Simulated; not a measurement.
# Run report: HfS, geometry relaxation (part 1 of 2)

System: HfS (slab, 8 atoms in the cell).
Method: DFT PBEsol, scalar-relativistic, plane waves, PAW, no spin polarisation.

The structure derives from a Materials Project entry. The input holds or restrains some coordinates. Forces given for the steps count only the free coordinates. It belongs to a series of runs on one base structure; here: clean surface, atoms relaxed. Figures and captions count atoms from 1; the log counts them from 0 in places.

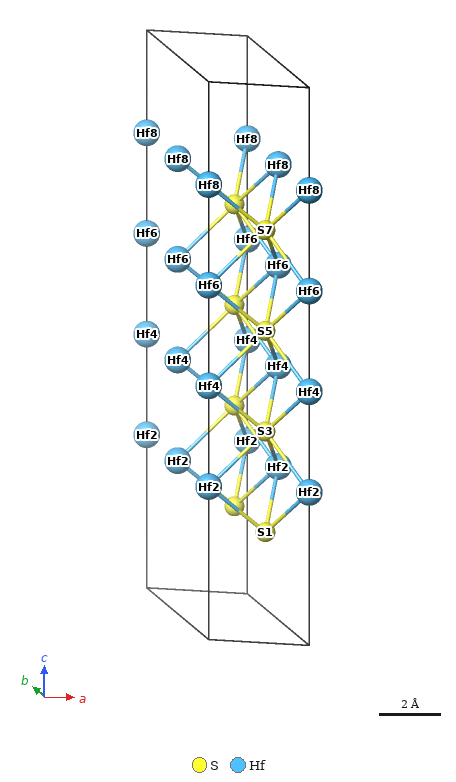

Figure 1. The starting structure (ball-and-stick view of the 1 × 2 repeat of the cell, with the vacuum cut short, seen slightly off an axis; atoms are numbered from 1 in the order of the input). An atom can appear more than once, as a periodic image.

Input:
```yaml
crystal:
  lattice:
    - [3.385196, 0.0, 0.0]
    - [-1.692598, 2.93166573, 0.0]
    - [0.0, 0.0, 32.0023260522]
  atoms:
    - { symbol: S, position: [0.66666667, 0.33333334, 0.3124772863] }
    - { symbol: Hf, position: [0.0, 0.0, 0.3660552112] }
    - { symbol: S, position: [0.66666667, 0.33333334, 0.4196331267] }
    - { symbol: Hf, position: [0.0, 0.0, 0.4732110422] }
    - { symbol: S, position: [0.66666667, 0.33333334, 0.5267889578] }
    - { symbol: Hf, position: [0.0, 0.0, 0.5803668733] }
    - { symbol: S, position: [0.66666667, 0.33333334, 0.6339447888] }
    - { symbol: Hf, position: [0.0, 0.0, 0.6875227137] }
basis:
  ecutwfc: 420.0
  fft_grid_basis: typed
kpoints:
  mp_grid: { grid: [9, 9, 1] }
hamiltonian:
  xc: pbesol
scf:
  occupations: { method: gaussian, width: 0.05 }
output:
  forces: true
  eigenvalues: true
efield:
  axis: 3
  dipole_correction: true
  ramp_width: 0.04
relax:
  adjacent_minimum: "off"
  f_tol: 0.04
  max_steps: 40
  constraints: [{ sites: [0, 1, 2, 3] }]
```

Hardware: 1 thread of Intel Xeon @ 2.90GHz (Ice Lake), 32 GiB of memory available, shared host.

Launch command:
```bash
dft run input.yaml --threads 1 --pin off --max-ram 2211MiB --backend cpu --events-out ev --progress --plain --runs-dir out
```

Output:
```
Engine: dft, x86_64-unknown-linux-gnu
Pseudopotentials: kind: paw
Pseudopotential: S, paw, valence charge 6, recommended cutoff 420 eV (normal), S.paw
Pseudopotential: Hf, paw, valence charge 26, recommended cutoff 420 eV (normal), Hf.paw
Functional definition: PBEsol
  exchange = pbesol_x
  correlation = pbesol_c
Crystal: 8 atoms, lattice volume = 317.600 Å³
Basis set: ecut = 420 eV, 6251 PW (Γ), exchange–correlation on 48×48×432 points (8 copies of the dense FFT grid, shifted against one another)
Bands: 77, of which v1, the nominal top of the filled ones, is band 64 counted from 1 (63 counted from 0)
Symmetry: 6 space group operations
Space group: P3m1 (ITA 156), of the structure as read, at distance tolerance 6.8e-5 Å
k-points: 12 of 81 (time reversal used)
Non-local potential: S, projectors of the file, l = 0: 2, l = 1: 2, l = 2: 2
Non-local potential: Hf, projectors of the file, l = 0: 3, l = 1: 2, l = 2: 2, l = 3: 3
PAW form: soft (Blöchl's): semilocal exchange-correlation on the pseudo side does not see the compensation charge
PAW frozen core: S, regenerated for the run's functional, and the local potential with it (the file was generated under x = pbe(κ = 0.804, μ = 0.2195149727645171), c = pbe(β = 0.06672455060314922))
PAW frozen core: Hf, regenerated for the run's functional, and the local potential with it (the file was generated under x = pbe(κ = 0.804, μ = 0.2195149727645171), c = pbe(β = 0.06672455060314922))
PAW one-centre angular grid: S, 110 points (default); XC on 64 Gauss nodes
PAW one-centre angular grid: Hf, 590 points (default); XC on 64 Gauss nodes
Initial density: superposition of atomic densities (neutral atoms: chi_scale 0, normalization atom), corrected by the library's trained network
Initial wavefunctions: pseudopotential atomic-orbital guess
Functional: x = pbesol(κ = 0.804, μ = 0.12345679012345678), c = pbesol(β = 0.046)
SCF iter   1: F=—  HF=-65941.822605 eV  |F-HF|=—  |Δ(HF+E_count)|=         —  Δρ=6.07e-3  dr2=3.53e0  ethr=1.77e-3  p=0.069 e·Å  D=3.96e-2 V/Å  ΔV_dip=-1.27 eV  dr2_dipole=2.08e0  V_vac-E_F(+/−)=4.76/6.03 eV  ⟨swp⟩=7.2  Hψ=3765  notcnv=0  defer=26
efield: sawtooth ramp at fractional position 0.9800 (placed from the atoms, in the widest stretch of the axis that holds none; the zero of the levels goes with the place), width 0.0400; the density the first Hamiltonian is built on has a dipole p = 0.069 e·Å; the dipole correction subtracts the counter field D = 3.96e-2 V/Å, which shifts the + side's vacuum level by -1.27 eV against the − side's; the planar-averaged density in the ramp window peaks in size at 7.7e-6 e/Å³
preconditioner: auto → LDOS  [metal: Δε(μ)=0.046 eV  Ē_g=16.481 eV  σ=0.050 eV  W_gap=0.45  n_scr=76 (ndim 8)  ℏωp=22.8 eV  f_vac=0.520  D(μ)=3.52/eV (n_scr^D=14)  β→1.0]
SCF iter   2: F=—  HF=-65941.803800 eV  |F-HF|=—  |Δ(HF+E_count)|=   1.88e-2  Δρ=4.28e-3  dr2=1.85e0  ethr=1.77e-3  p=0.107 e·Å  D=6.09e-2 V/Å  ΔV_dip=-1.95 eV  dr2_dipole=9.04e-1  V_vac-E_F(+/−)=4.20/6.15 eV  ⟨swp⟩=2.1  Hψ=1147  notcnv=0  defer=80
SCF iter   3: F=—  HF=-65941.768655 eV  |F-HF|=—  |Δ(HF+E_count)|=   3.51e-2  Δρ=1.32e-3  dr2=1.98e-1  ethr=1.44e-3  p=0.094 e·Å  D=5.35e-2 V/Å  ΔV_dip=-1.71 eV  dr2_dipole=1.15e-1  V_vac-E_F(+/−)=4.42/6.13 eV  ⟨swp⟩=2.0  Hψ=916  notcnv=0  defer=80
SCF iter   4: F=—  HF=-65941.772686 eV  |F-HF|=—  |Δ(HF+E_count)|=   4.03e-3  Δρ=8.33e-4  dr2=1.84e-2  ethr=1.55e-4  p=0.098 e·Å  D=5.58e-2 V/Å  ΔV_dip=-1.79 eV  dr2_dipole=4.07e-3  V_vac-E_F(+/−)=4.36/6.14 eV  ⟨swp⟩=1.7  Hψ=874  notcnv=0  defer=80
SCF iter   5: F=—  HF=-65941.771402 eV  |F-HF|=—  |Δ(HF+E_count)|=   1.28e-3  Δρ=4.21e-4  dr2=3.87e-3  ethr=1.43e-5  p=0.098 e·Å  D=5.60e-2 V/Å  ΔV_dip=-1.79 eV  dr2_dipole=7.89e-4  V_vac-E_F(+/−)=4.35/6.14 eV  ⟨swp⟩=1.7  Hψ=944  notcnv=0  defer=80
SCF iter   6: F=—  HF=-65941.771173 eV  |F-HF|=—  |Δ(HF+E_count)|=   2.29e-4  Δρ=1.59e-4  dr2=6.30e-4  ethr=3.02e-6  p=0.099 e·Å  D=5.62e-2 V/Å  ΔV_dip=-1.80 eV  dr2_dipole=2.10e-4  V_vac-E_F(+/−)=4.33/6.13 eV  ⟨swp⟩=2.2  Hψ=1216  notcnv=0  defer=77
SCF iter   7: F=—  HF=-65941.771167 eV  |F-HF|=—  |Δ(HF+E_count)|=   5.85e-6  Δρ=7.37e-5  dr2=1.01e-4  ethr=4.93e-7  p=0.099 e·Å  D=5.63e-2 V/Å  ΔV_dip=-1.80 eV  dr2_dipole=4.73e-6  V_vac-E_F(+/−)=4.33/6.13 eV  ⟨swp⟩=1.8  Hψ=982  notcnv=0  defer=77
SCF iter   8: F=-65941.771155 eV  HF=-65941.771164 eV  |F-HF|=8.73e-6  |Δ(HF+E_count)|=   2.70e-6  Δρ=3.71e-5  dr2=1.20e-5  ethr=3.12e-8  p=0.099 e·Å  D=5.63e-2 V/Å  ΔV_dip=-1.80 eV  dr2_dipole=1.36e-7  V_vac-E_F(+/−)=4.32/6.13 eV  ⟨swp⟩=12.8  Hψ=5006  notcnv=0
SCF 1 converged in 8 iterations: F = -65941.771155 eV  dr2 = 1.20e-5
  greatest PAW one-centre occupation: 0.998 electrons in one spin orbital (limit 2), on the Hf atom at site 7 (counted from 0), in its partial waves of l = 3
relax step   1: F+E_penalty+E_count = -65941.77115548 eV  Δ(F+E_penalty+E_count) = +0.000e0 eV  max|allowed force component| = 2.779e-1 eV/Å  Δτ_max = 0.0000 Å  (8 SCF iters, dr2 threshold 4.00e-5 eV, accepted)
Initial density: handed on by an earlier stage of this run
Initial wavefunctions: those handed on with the density
iter 1 solved again at ethr=3.17e-4 eV; its pass at ethr=3.10e-3 eV (dr2=4.06e-1 eV) is discarded
SCF iter   1: F=—  HF=-65941.785180 eV  |F-HF|=—  |Δ(HF+E_count)|=         —  Δρ=4.25e-3  dr2=3.52e-1  ethr=3.17e-4  p=0.099 e·Å  D=5.63e-2 V/Å  ΔV_dip=-1.80 eV  dr2_dipole=1.62e-1  V_vac-E_F(+/−)=4.31/6.11 eV  ⟨swp⟩=1.8  Hψ=2979  notcnv=0  defer=77
efield: sawtooth ramp at fractional position 0.9800 (handed on by an earlier solve), width 0.0400; the density the first Hamiltonian is built on has a dipole p = 0.099 e·Å; the dipole correction subtracts the counter field D = 5.63e-2 V/Å, which shifts the + side's vacuum level by -1.80 eV against the − side's; the planar-averaged density in the ramp window peaks in size at 6.0e-8 e/Å³
preconditioner: auto → LDOS  [metal: Δε(μ)=0.027 eV  Ē_g=16.523 eV  σ=0.050 eV  W_gap=0.29  n_scr=76 (ndim 8)  ℏωp=22.8 eV  f_vac=0.527  D(μ)=8.64/eV (n_scr^D=52)  β→1.0]
SCF iter   2: F=—  HF=-65941.777323 eV  |F-HF|=—  |Δ(HF+E_count)|=   7.86e-3  Δρ=1.51e-3  dr2=5.05e-2  ethr=2.75e-4  p=0.101 e·Å  D=5.75e-2 V/Å  ΔV_dip=-1.84 eV  dr2_dipole=1.88e-2  V_vac-E_F(+/−)=4.28/6.12 eV  ⟨swp⟩=2.3  Hψ=986  notcnv=0  defer=77
SCF iter   3: F=—  HF=-65941.779263 eV  |F-HF|=—  |Δ(HF+E_count)|=   1.94e-3  Δρ=1.32e-3  dr2=3.18e-2  ethr=3.95e-5  p=0.099 e·Å  D=5.66e-2 V/Å  ΔV_dip=-1.81 eV  dr2_dipole=1.12e-2  V_vac-E_F(+/−)=4.32/6.13 eV  ⟨swp⟩=2.2  Hψ=1699  notcnv=0  defer=77
SCF iter   4: F=—  HF=-65941.775515 eV  |F-HF|=—  |Δ(HF+E_count)|=   3.75e-3  Δρ=3.03e-4  dr2=1.72e-3  ethr=2.49e-5  p=0.099 e·Å  D=5.66e-2 V/Å  ΔV_dip=-1.81 eV  dr2_dipole=3.48e-4  V_vac-E_F(+/−)=4.31/6.12 eV  ⟨swp⟩=2.0  Hψ=1691  notcnv=0  defer=77
SCF iter   5: F=—  HF=-65941.775340 eV  |F-HF|=—  |Δ(HF+E_count)|=   1.74e-4  Δρ=1.53e-4  dr2=1.95e-4  ethr=1.34e-6  p=0.099 e·Å  D=5.62e-2 V/Å  ΔV_dip=-1.80 eV  dr2_dipole=2.02e-6  V_vac-E_F(+/−)=4.32/6.12 eV  ⟨swp⟩=2.8  Hψ=1515  notcnv=0  defer=77
SCF iter   6: F=—  HF=-65941.775330 eV  |F-HF|=—  |Δ(HF+E_count)|=   1.07e-5  Δρ=6.97e-5  dr2=4.32e-5  ethr=1.52e-7  p=0.098 e·Å  D=5.59e-2 V/Å  ΔV_dip=-1.79 eV  dr2_dipole=3.34e-6  V_vac-E_F(+/−)=4.33/6.12 eV  ⟨swp⟩=2.0  Hψ=1387  notcnv=0  defer=77
SCF iter   7: F=—  HF=-65941.775330 eV  |F-HF|=—  |Δ(HF+E_count)|=   2.72e-7  Δρ=2.97e-5  dr2=1.23e-5  ethr=3.37e-8  p=0.098 e·Å  D=5.57e-2 V/Å  ΔV_dip=-1.78 eV  dr2_dipole=1.39e-6  V_vac-E_F(+/−)=4.34/6.12 eV  ⟨swp⟩=2.1  Hψ=1615  notcnv=0  defer=77
SCF iter   8: F=-65941.775329 eV  HF=-65941.775331 eV  |F-HF|=1.63e-6  |Δ(HF+E_count)|=   1.53e-6  Δρ=1.73e-5  dr2=2.56e-6  ethr=3.77e-9  p=0.097 e·Å  D=5.55e-2 V/Å  ΔV_dip=-1.78 eV  dr2_dipole=3.32e-7  V_vac-E_F(+/−)=4.34/6.12 eV  ⟨swp⟩=15.2  Hψ=5075  notcnv=0
SCF 2 converged in 8 iterations: F = -65941.775329 eV  dr2 = 2.56e-6
relax step   2: F+E_penalty+E_count = -65941.77532942 eV  Δ(F+E_penalty+E_count) = -4.174e-3 eV  max|allowed force component| = 2.321e-1 eV/Å  Δτ_max = 0.1405 Å  (8 SCF iters, dr2 threshold 4.83e-6 eV, accepted)
SCF iter   1: F=—  HF=-65941.783915 eV  |F-HF|=—  |Δ(HF+E_count)|=         —  Δρ=1.84e-3  dr2=5.88e-2  ethr=4.79e-4  p=0.097 e·Å  D=5.55e-2 V/Å  ΔV_dip=-1.78 eV  dr2_dipole=2.46e-2  V_vac-E_F(+/−)=4.35/6.13 eV  ⟨swp⟩=3.0  Hψ=1622  notcnv=0  defer=77
efield: sawtooth ramp at fractional position 0.9800 (handed on by an earlier solve), width 0.0400; the density the first Hamiltonian is built on has a dipole p = 0.097 e·Å; the dipole correction subtracts the counter field D = 5.55e-2 V/Å, which shifts the + side's vacuum level by -1.78 eV against the − side's; the planar-averaged density in the ramp window peaks in size at 6.3e-8 e/Å³
preconditioner: auto → LDOS  [metal: Δε(μ)=0.011 eV  Ē_g=16.488 eV  σ=0.050 eV  W_gap=0.12  n_scr=76 (ndim 8)  ℏωp=22.8 eV  f_vac=0.523  D(μ)=8.04/eV (n_scr^D=20)  β→1.0]
SCF iter   2: F=—  HF=-65941.782154 eV  |F-HF|=—  |Δ(HF+E_count)|=   1.76e-3  Δρ=7.48e-4  dr2=1.58e-2  ethr=4.59e-5  p=0.097 e·Å  D=5.50e-2 V/Å  ΔV_dip=-1.76 eV  dr2_dipole=5.60e-3  V_vac-E_F(+/−)=4.37/6.13 eV  ⟨swp⟩=2.0  Hψ=1203  notcnv=0  defer=78
SCF iter   3: F=—  HF=-65941.782402 eV  |F-HF|=—  |Δ(HF+E_count)|=   2.47e-4  Δρ=6.44e-4  dr2=5.12e-3  ethr=1.24e-5  p=0.097 e·Å  D=5.54e-2 V/Å  ΔV_dip=-1.77 eV  dr2_dipole=1.11e-3  V_vac-E_F(+/−)=4.35/6.12 eV  ⟨swp⟩=2.0  Hψ=1690  notcnv=0  defer=78
SCF iter   4: F=—  HF=-65941.781510 eV  |F-HF|=—  |Δ(HF+E_count)|=   8.91e-4  Δρ=1.66e-4  dr2=9.28e-4  ethr=4.00e-6  p=0.097 e·Å  D=5.54e-2 V/Å  ΔV_dip=-1.77 eV  dr2_dipole=3.76e-4  V_vac-E_F(+/−)=4.35/6.12 eV  ⟨swp⟩=2.2  Hψ=1655  notcnv=0  defer=78
SCF iter   5: F=—  HF=-65941.781349 eV  |F-HF|=—  |Δ(HF+E_count)|=   1.62e-4  Δρ=6.36e-5  dr2=2.59e-5  ethr=7.25e-7  p=0.097 e·Å  D=5.55e-2 V/Å  ΔV_dip=-1.78 eV  dr2_dipole=3.31e-7  V_vac-E_F(+/−)=4.35/6.12 eV  ⟨swp⟩=2.0  Hψ=1384  notcnv=0  defer=78
SCF iter   6: F=—  HF=-65941.781353 eV  |F-HF|=—  |Δ(HF+E_count)|=   4.25e-6  Δρ=3.21e-5  dr2=6.14e-6  ethr=2.02e-8  p=0.098 e·Å  D=5.57e-2 V/Å  ΔV_dip=-1.78 eV  dr2_dipole=6.05e-8  V_vac-E_F(+/−)=4.34/6.12 eV  ⟨swp⟩=2.1  Hψ=1620  notcnv=0  defer=78
SCF iter   7: F=-65941.781353 eV  HF=-65941.781354 eV  |F-HF|=1.11e-6  |Δ(HF+E_count)|=   1.34e-6  Δρ=1.42e-5  dr2=1.94e-6  ethr=2.63e-9  p=0.098 e·Å  D=5.58e-2 V/Å  ΔV_dip=-1.78 eV  dr2_dipole=3.31e-10  V_vac-E_F(+/−)=4.34/6.12 eV  ⟨swp⟩=14.7  Hψ=5030  notcnv=0
SCF 3 converged in 7 iterations: F = -65941.781353 eV  dr2 = 1.94e-6
relax step   3: F+E_penalty+E_count = -65941.78135339 eV  Δ(F+E_penalty+E_count) = -6.024e-3 eV  max|allowed force component| = 1.909e-2 eV/Å  Δτ_max = 0.0590 Å  (7 SCF iters, dr2 threshold 3.37e-6 eV, accepted)
iter 1 solved again at ethr=1.52e-9 eV; its pass at ethr=3.10e-3 eV (dr2=1.95e-6 eV) is discarded
SCF iter   1: F=—  HF=-65941.781467 eV  |F-HF|=—  |Δ(HF+E_count)|=         —  Δρ=1.42e-5  dr2=1.95e-6  ethr=1.52e-9  p=0.098 e·Å  D=5.58e-2 V/Å  ΔV_dip=-1.78 eV  dr2_dipole=3.56e-10  V_vac-E_F(+/−)=4.34/6.12 eV  ⟨swp⟩=1.0  Hψ=2232  notcnv=0
efield: sawtooth ramp at fractional position 0.9800 (handed on by an earlier solve), width 0.0400; the density the first Hamiltonian is built on has a dipole p = 0.098 e·Å; the dipole correction subtracts the counter field D = 5.58e-2 V/Å, which shifts the + side's vacuum level by -1.78 eV against the − side's; the planar-averaged density in the ramp window peaks in size at 7.0e-8 e/Å³
preconditioner: auto → LDOS  [metal: Δε(μ)=0.007 eV  Ē_g=16.494 eV  σ=0.050 eV  W_gap=0.08  n_scr=76 (ndim 8)  ℏωp=22.8 eV  f_vac=0.524  D(μ)=8.06/eV (n_scr^D=20)  β→1.0]
SCF iter   2: F=—  HF=-65941.781355 eV  |F-HF|=—  |Δ(HF+E_count)|=   1.12e-4  Δρ=1.41e-5  dr2=1.93e-6  ethr=1.52e-9  p=0.098 e·Å  D=5.58e-2 V/Å  ΔV_dip=-1.79 eV  dr2_dipole=6.16e-7  V_vac-E_F(+/−)=4.34/6.12 eV  ⟨swp⟩=2.0  Hψ=1615  notcnv=0
SCF iter   3: F=—  HF=-65941.781355 eV  |F-HF|=—  |Δ(HF+E_count)|=   5.02e-7  Δρ=6.00e-6  dr2=4.66e-7  ethr=1.51e-9  p=0.098 e·Å  D=5.58e-2 V/Å  ΔV_dip=-1.79 eV  dr2_dipole=1.34e-8  V_vac-E_F(+/−)=4.34/6.12 eV  ⟨swp⟩=2.0  Hψ=1606  notcnv=0
SCF iter   4: F=—  HF=-65941.781355 eV  |F-HF|=—  |Δ(HF+E_count)|=   4.81e-8  Δρ=3.92e-6  dr2=2.78e-7  ethr=3.64e-10  p=0.098 e·Å  D=5.59e-2 V/Å  ΔV_dip=-1.79 eV  dr2_dipole=5.10e-8  V_vac-E_F(+/−)=4.34/6.12 eV  ⟨swp⟩=2.2  Hψ=1484  notcnv=0
SCF iter   5: F=-65941.781355 eV  HF=-65941.781355 eV  |F-HF|=6.70e-8  |Δ(HF+E_count)|=  9.17e-10  Δρ=1.43e-6  dr2=5.46e-8  ethr=7.81e-11  p=0.098 e·Å  D=5.59e-2 V/Å  ΔV_dip=-1.79 eV  dr2_dipole=1.62e-8  V_vac-E_F(+/−)=4.33/6.12 eV  ⟨swp⟩=4.7  Hψ=4124  notcnv=0
SCF 4 converged in 5 iterations: F = -65941.781355 eV  dr2 = 5.46e-8
relax step   4: F+E_penalty+E_count = -65941.78135471 eV  Δ(F+E_penalty+E_count) = -1.325e-6 eV  max|allowed force component| = 1.888e-2 eV/Å  Δτ_max = 0.0000 Å  (5 SCF iters, accepted)
```

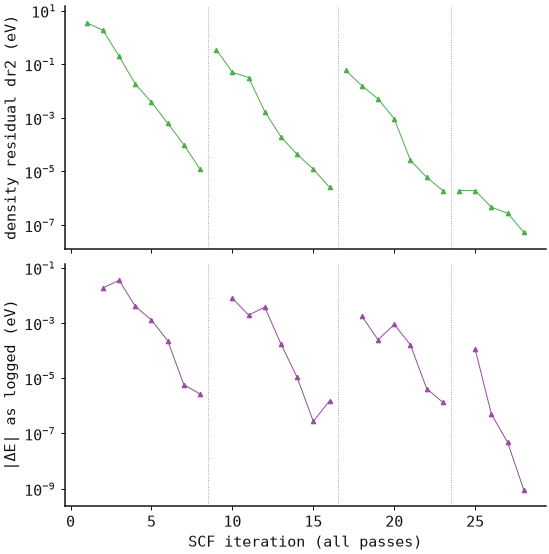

Figure 2. Convergence of the self-consistent field: density residual dr2 and size of the energy change against the SCF iteration. The dotted lines part the SCF passes of the relaxation: geometry steps, rejected trials and re-solves on a re-selected basis. The passes take 8, 8, 7 and 5 iterations.

The PBEsol relaxation behind this (8 atoms in its input) took 83 s of wall time on one thread of Intel Xeon Platinum 8375C (Ice Lake). The machine was shared with other jobs. The program was a development build.
